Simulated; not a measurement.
# C2H7InO: a spread of methods and bases, part 2 of 2

Gaussian basis; the settings change from run to run. Earlier steps stand in the parts before.

### 7 RPBE/x2c-TZVPPall

This run has charge -1, multiplicity 2, atoms shaken by 0.08 Å, a point charge of 1.00 e beside it, D3(BJ) dispersion.

File in.yaml:

```yaml
crystal:
  periodic: [false, false, false]
  atoms:
    - {symbol: C, position_ang: [-0.706966, 1.025124, 0.439202]}
    - {symbol: C, position_ang: [-0.343658, -0.359914, 0.270331]}
    - {symbol: O, position_ang: [0.859417, -0.660841, 1.165011]}
    - {symbol: In, position_ang: [0.785001, -0.857840, -1.448519]}
    - {symbol: H, position_ang: [-1.465362, 1.330599, -0.258709]}
    - {symbol: H, position_ang: [-1.029527, 1.449008, 1.406741]}
    - {symbol: H, position_ang: [0.029619, 1.822960, 0.178486]}
    - {symbol: H, position_ang: [-1.178480, -1.084660, 0.669656]}
    - {symbol: H, position_ang: [0.467983, -0.326692, 2.231930]}
    - {symbol: H, position_ang: [1.747639, 0.296018, -2.266522]}
    - {symbol: H, position_ang: [0.698440, -2.542573, -2.039446]}
basis:
  gaussian: {orbitals: x2c-TZVPPall, point_charges: [{charge: 1.00, position_ang: [4.290, 0.061, 0.516]}]}
total_charge: -1
magnetization: {spin_polarized: true, initial_magnetization: 1}
hamiltonian: {xc: {name: RPBE}, dispersion: d3bj}
output: {forces: true}
```

Launch:

```
> dft run in.yaml --threads 4 --pin off --events-out ev --progress --plain --max-ram 10444MiB
```

Standard output, cut to the lines that bear on the results:

```text
Functional definition: RPBE
  name "RPBE"
  cite "Hammer, Hansen & Nørskov, Phys. Rev. B 59, 7413 (1999) doi:10.1103/PhysRevB.59.7413"
  cite "Perdew, Burke & Ernzerhof, Phys. Rev. Lett. 77, 3865 (1996) doi:10.1103/PhysRevLett.77.3865"
[...]
1477 factors; their error is unknown
[...]
mean field -164270.61745783 eV, -6036.8338449516 hartree, gradient 7.7e-5 eV, S^2 0.753317; 1 other end points of the search recorded, 0 dependent functions left out
[...]
reference -164270.61751097 eV, -6036.8338469046 hartree; 39, 38 occupied and 212, 213 virtual orbitals, 1477 factors
Total energy: -164271.78281922 eV, -6036.8766711929 hartree
Relativity: scalar
Atom 0 at    -0.706966     1.025124     0.439202 Å, force    -0.228389     3.410653    -0.138973 eV/Å
Atom 1 at    -0.343658    -0.359914     0.270331 Å, force     0.163066    -2.432120     2.206890 eV/Å
Atom 2 at     0.859417    -0.660841     1.165011 Å, force    -1.699479     1.319293     3.476935 eV/Å
Atom 3 at     0.785001    -0.857840    -1.448519 Å, force     1.146378    -0.969242    -0.443773 eV/Å
Atom 4 at    -1.465362     1.330599    -0.258709 Å, force    -1.115257    -0.118824    -0.538128 eV/Å
Atom 5 at    -1.029527     1.449008     1.406741 Å, force    -0.283483    -0.788784     0.576034 eV/Å
Atom 6 at     0.029619     1.822960     0.178486 Å, force     0.632631    -0.867390    -0.175654 eV/Å
Atom 7 at    -1.178480    -1.084660     0.669656 Å, force     1.141415     1.160729    -1.081069 eV/Å
Atom 8 at     0.467983    -0.326692     2.231930 Å, force     1.408510    -1.124799    -3.110661 eV/Å
Atom 9 at     1.747639     0.296018    -2.266522 Å, force     0.142579     0.493527    -0.257483 eV/Å
Atom 10 at     0.698440    -2.542573    -2.039446 Å, force    -0.003021     0.276358     0.030341 eV/Å
Dipole moment:    -1.221525     0.313328     0.094147 e Å
```

Wall time 7.5 s (4 threads of Arm Neoverse V2, shared host); peak memory 0.43 GiB.

Largest force 4.089 eV/Å, ⟨S²⟩ 0.753.

### 8 wB97X/def2-TZVPD

Options: a point charge of -1.00 e beside it, the search for lower states set to light.

File in.yaml:

```yaml
crystal:
  periodic: [false, false, false]
  atoms:
    - {symbol: C, position_ang: [-0.702466, 1.110056, 0.397188]}
    - {symbol: C, position_ang: [-0.252977, -0.329796, 0.328316]}
    - {symbol: O, position_ang: [0.818582, -0.597539, 1.240406]}
    - {symbol: In, position_ang: [0.762006, -0.944481, -1.508724]}
    - {symbol: H, position_ang: [-1.530061, 1.294914, -0.294283]}
    - {symbol: H, position_ang: [-1.060161, 1.366891, 1.404858]}
    - {symbol: H, position_ang: [0.108285, 1.799076, 0.147783]}
    - {symbol: H, position_ang: [-1.099388, -0.993506, 0.544730]}
    - {symbol: H, position_ang: [0.540982, -0.362548, 2.132958]}
    - {symbol: H, position_ang: [1.727933, 0.235494, -2.327959]}
    - {symbol: H, position_ang: [0.687263, -2.578570, -2.065263]}
basis:
  gaussian: {orbitals: def2-TZVPD, point_charges: [{charge: -1.00, position_ang: [4.874, -0.674, 0.637]}]}
hamiltonian: {xc: {name: wB97X}}
scf: {lower_state_search: light}
```

The command is unchanged.

Standard output, cut to the lines that bear on the results:

```text
Functional definition: wB97X
  name "wB97X"
  cite "Chai & Head-Gordon, J. Chem. Phys. 128, 084106 (2008) doi:10.1063/1.2834918"
  cite "Becke, J. Chem. Phys. 107, 8554 (1997) doi:10.1063/1.475007"
[...]
  # The coefficients of nought are those of the uniform gas.
[...]
      + exact_x_lr(omega)
[...]
      + integral(e_c_pw_opposite_spin*poly(b97_u_opposite, 1, cos1, cos2, cos3, cos4))
1367 factors; their error is unknown
526 factors; integrals over basis functions are off by at most 1.3e-5 eV
[...]
mean field -9409.53779344 eV, -345.7941358951 hartree, gradient 1.7e-5 eV, S^2 0.000000; 0 other end points of the search recorded, 0 dependent functions left out
reference -9409.53773556 eV, -345.7941337682 hartree; 24, 24 occupied and 209, 209 virtual orbitals, 1367 factors
Total energy: -9409.53773556 eV, -345.7941337682 hartree
```

Wall time 9.5 s (4 threads of Arm Neoverse V2, shared host); peak memory 0.65 GiB.

### 9 BLYP/def2-TZVPD

This run has coordinates scaled by 1.25, D4 dispersion, high accuracy.

File in.yaml:

```yaml
crystal:
  periodic: [false, false, false]
  atoms:
    - {symbol: C, position_ang: [-0.878083, 1.387570, 0.496485]}
    - {symbol: C, position_ang: [-0.316221, -0.412245, 0.410395]}
    - {symbol: O, position_ang: [1.023228, -0.746924, 1.550508]}
    - {symbol: In, position_ang: [0.952507, -1.180602, -1.885905]}
    - {symbol: H, position_ang: [-1.912576, 1.618642, -0.367854]}
    - {symbol: H, position_ang: [-1.325201, 1.708614, 1.756073]}
    - {symbol: H, position_ang: [0.135357, 2.248845, 0.184729]}
    - {symbol: H, position_ang: [-1.374234, -1.241883, 0.680912]}
    - {symbol: H, position_ang: [0.676227, -0.453185, 2.666197]}
    - {symbol: H, position_ang: [2.159916, 0.294367, -2.909949]}
    - {symbol: H, position_ang: [0.859079, -3.223213, -2.581579]}
basis:
  gaussian: {orbitals: def2-TZVPD}
hamiltonian: {xc: {name: BLYP}, dispersion: d4}
accuracy: high
output: {forces: true}
```

Launched as before.

Standard output, cut to the lines that bear on the results:

```text
Functional definition: BLYP
  name "BLYP"
  cite "Becke, Phys. Rev. A 38, 3098 (1988) doi:10.1103/PhysRevA.38.3098"
  cite "Lee, Yang & Parr, Phys. Rev. B 37, 785 (1988) doi:10.1103/PhysRevB.37.785"
[...]
4267 factors; integrals over basis functions are off by at most 4.0e-9 eV
[...]
mean field -9399.46714789 eV, -345.4240464975 hartree, gradient 4.2e-8 eV, S^2 0.000000; 0 other end points of the search recorded, 0 dependent functions left out
[...]
reference -9399.46722060 eV, -345.4240491695 hartree; 24, 24 occupied and 209, 209 virtual orbitals, 4267 factors
Total energy: -9399.94765363 eV, -345.4417047575 hartree
Atom 0 at    -0.878083     1.387570     0.496485 Å, force    -0.171725     0.864755     0.167638 eV/Å
Atom 1 at    -0.316221    -0.412245     0.410395 Å, force    -0.860369     0.247980     1.690125 eV/Å
Atom 2 at     1.023228    -0.746924     1.550508 Å, force    -3.760747     1.733479     2.064286 eV/Å
Atom 3 at     0.952507    -1.180602    -1.885905 Å, force     0.150127     0.129960     0.252380 eV/Å
Atom 4 at    -1.912576     1.618642    -0.367854 Å, force     3.106709    -0.862434     2.528415 eV/Å
Atom 5 at    -1.325201     1.708614     1.756073 Å, force     1.358731    -1.061902    -3.698444 eV/Å
Atom 6 at     0.135357     2.248845     0.184729 Å, force    -3.018818    -2.758737     0.941217 eV/Å
Atom 7 at    -1.374234    -1.241883     0.680912 Å, force     3.019435     2.370441    -0.553976 eV/Å
Atom 8 at     0.676227    -0.453185     2.666197 Å, force     1.046671    -1.080028    -4.647975 eV/Å
Atom 9 at     2.159916     0.294367    -2.909949 Å, force    -0.900211    -1.068494     0.737949 eV/Å
Atom 10 at     0.859079    -3.223213    -2.581579 Å, force     0.030197     1.484980     0.518383 eV/Å
Dipole moment:    -0.374966     0.137126    -0.019289 e Å
```

Wall time 18 s (4 threads of Arm Neoverse V2, shared host); peak memory 1.5 GiB.

Largest force 4.885 eV/Å, dipole 1.92 D.

### 10 revPBE0/def2-mTZVPP

Set apart from the defaults: D4 dispersion.

File in.yaml:

```yaml
crystal:
  periodic: [false, false, false]
  atoms:
    - {symbol: C, position_ang: [-0.702466, 1.110056, 0.397188]}
    - {symbol: C, position_ang: [-0.252977, -0.329796, 0.328316]}
    - {symbol: O, position_ang: [0.818582, -0.597539, 1.240406]}
    - {symbol: In, position_ang: [0.762006, -0.944481, -1.508724]}
    - {symbol: H, position_ang: [-1.530061, 1.294914, -0.294283]}
    - {symbol: H, position_ang: [-1.060161, 1.366891, 1.404858]}
    - {symbol: H, position_ang: [0.108285, 1.799076, 0.147783]}
    - {symbol: H, position_ang: [-1.099388, -0.993506, 0.544730]}
    - {symbol: H, position_ang: [0.540982, -0.362548, 2.132958]}
    - {symbol: H, position_ang: [1.727933, 0.235494, -2.327959]}
    - {symbol: H, position_ang: [0.687263, -2.578570, -2.065263]}
basis:
  gaussian: {orbitals: def2-mTZVPP}
hamiltonian: {xc: {name: revPBE0}, dispersion: d4}
output: {forces: true}
```

Same command.

Standard output, cut to the lines that bear on the results:

```text
Functional definition: revPBE0
  name "revPBE0"
  cite "Zhang & Yang, Phys. Rev. Lett. 80, 890 (1998) doi:10.1103/PhysRevLett.80.890"
  cite "Adamo & Barone, J. Chem. Phys. 110, 6158 (1999) doi:10.1063/1.478522"
  cite "Perdew, Burke & Ernzerhof, Phys. Rev. Lett. 77, 3865 (1996) doi:10.1103/PhysRevLett.77.3865"
[...]
1338 factors; integrals over basis functions are off by at most 1.1e-3 eV
[...]
mean field -9408.35906259 eV, -345.7508183352 hartree, gradient 4.3e-5 eV, S^2 0.000000; 0 other end points of the search recorded, 0 dependent functions left out
[...]
reference -9408.35912528 eV, -345.7508206393 hartree; 24, 24 occupied and 109, 109 virtual orbitals, 1338 factors
Total energy: -9408.82704130 eV, -345.7680162359 hartree
Atom 0 at    -0.702466     1.110056     0.397188 Å, force    -0.045483     0.141428     0.027427 eV/Å
Atom 1 at    -0.252977    -0.329796     0.328316 Å, force    -0.160900    -0.086917    -0.105135 eV/Å
Atom 2 at     0.818582    -0.597539     1.240406 Å, force     0.171293    -0.038146     0.200805 eV/Å
Atom 3 at     0.762006    -0.944481    -1.508724 Å, force     0.025348     0.002120    -0.084642 eV/Å
Atom 4 at    -1.530061     1.294914    -0.294283 Å, force    -0.025363     0.005085    -0.027497 eV/Å
Atom 5 at    -1.060161     1.366891     1.404858 Å, force    -0.007083     0.010144     0.011776 eV/Å
Atom 6 at     0.108285     1.799076     0.147783 Å, force     0.023876     0.019603    -0.009002 eV/Å
Atom 7 at    -1.099388    -0.993506     0.544730 Å, force    -0.025774    -0.017314     0.029495 eV/Å
Atom 8 at     0.540982    -0.362548     2.132958 Å, force     0.012252    -0.010414     0.007212 eV/Å
Atom 9 at     1.727933     0.235494    -2.327959 Å, force     0.029821     0.026208    -0.028576 eV/Å
Atom 10 at     0.687263    -2.578570    -2.065263 Å, force     0.002014    -0.051798    -0.021863 eV/Å
Dipole moment:    -0.337562     0.145871     0.180457 e Å
```

It took 2.3 s on 4 threads of Arm Neoverse V2, shared host; peak memory 0.43 GiB.

Largest force 0.267 eV/Å, dipole 1.97 D.

### 11 The runs in one table

```csv
level,charge,multiplicity,geometry,functions,energy (eV),time
RPA/ANO-RCC-VTZP,0,1,relaxed,256,-164209.839,19 s
rPW86-PBE/STO-3G,1,2,relaxed,49,-158904.788,5.5 s
PBE0/STO-3G,0,1,relaxed,49,-158860.903,0.9 s
wB97/ANO-RCC-VTZP,0,1,relaxed,256,-164280.595,13 s
wB97/x2c-TZVPPall,-1,2,shaken,251,-164281.380,87 s
RPBE/x2c-TZVPPall,-1,2,"shaken, point charge",251,-164271.783,7.5 s
wB97X/def2-TZVPD,0,1,"relaxed, point charge",233,-9409.538,9.5 s
BLYP/def2-TZVPD,0,1,scaled,233,-9399.948,18 s
revPBE0/def2-mTZVPP,0,1,relaxed,133,-9408.827,2.3 s
```

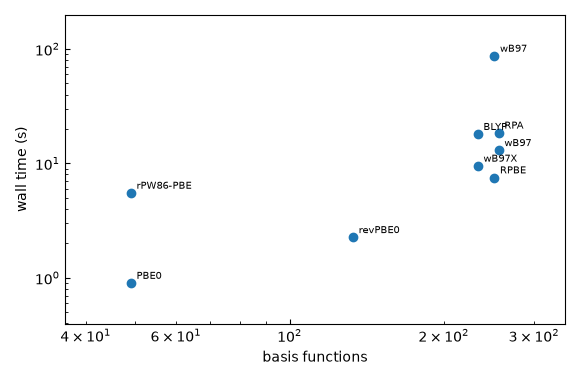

Wall time against the number of basis functions (shared host).

### 12 Results

This closing draws on all 2 parts.

| quantity | value |
| --- | --- |
| runs | 9 |
| quickest | PBE0/STO-3G, 0.9 s |
| slowest | wB97/x2c-TZVPPall, 87 s |
| spread of total energies, same state and geometry | 154871.8 eV |
| dipole, same state and geometry | 0.96 to 1.98 D |

**Reading.** Run time spans a factor of 97, from PBE0/STO-3G to wB97/x2c-TZVPPall. The jobs differ in tasks and options as well as level. Total energies at one charge and spin differ by 154872 eV between levels, so only differences within one level mean anything. Some of these runs are scalar-relativistic and others not, which shifts the totals of all-electron atoms past neon by several eV an atom and more; core potentials, where a basis has them, take the core out of the total altogether. At the PBE0-D4/def2-TZVP geometry and in the same state, the sound runs without point charges leave forces up to 4.03 eV/Å (PBE0/STO-3G), against 4.9 eV/Å where the atoms were moved. At that geometry and state the dipole changes by 106 % between the lowest and highest value.
